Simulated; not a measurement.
# Relaxation around Sr on the Mg site in MgO

Sr on the Mg site in MgO, a crystal with space group Fm3̄m: neutral, in a supercell of 54 atoms. The atoms were relaxed with r²SCAN.

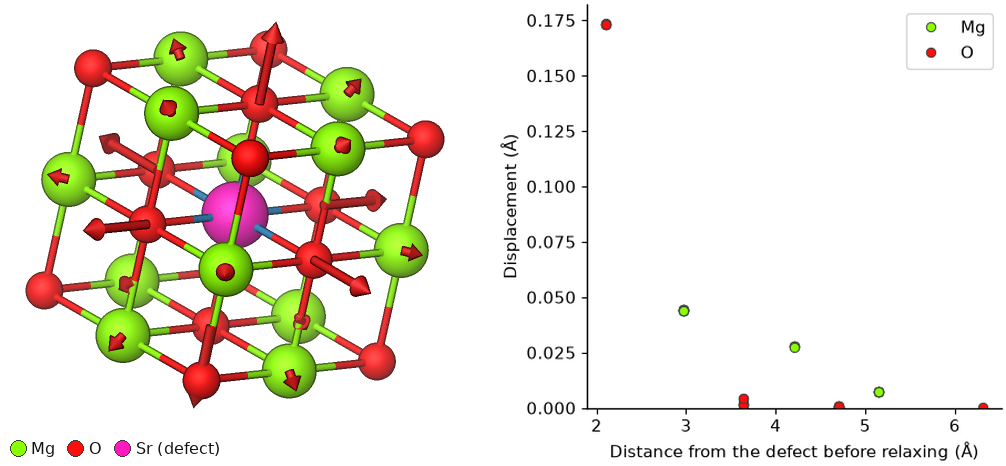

Left: the surroundings of the defect before relaxing, with arrows 9 times as long as the displacements. Right: how far each other atom moves.

The nearest neighbours of the Sr atom are six O. Their distance from it grows from 2.10 to 2.28 Å on average. The largest displacement of another atom is 0.17 Å; beyond 4.5 Å, half the shortest distance between a defect and its periodic image, no atom moves by more than 0.01 Å.

Measured cost: 46 s on 4 threads of Arm Neoverse V2, shared host (relaxation of atoms, r2SCAN, SrMg26O27, 54 atoms, k-mesh 1×1×1, cutoff 500 eV).
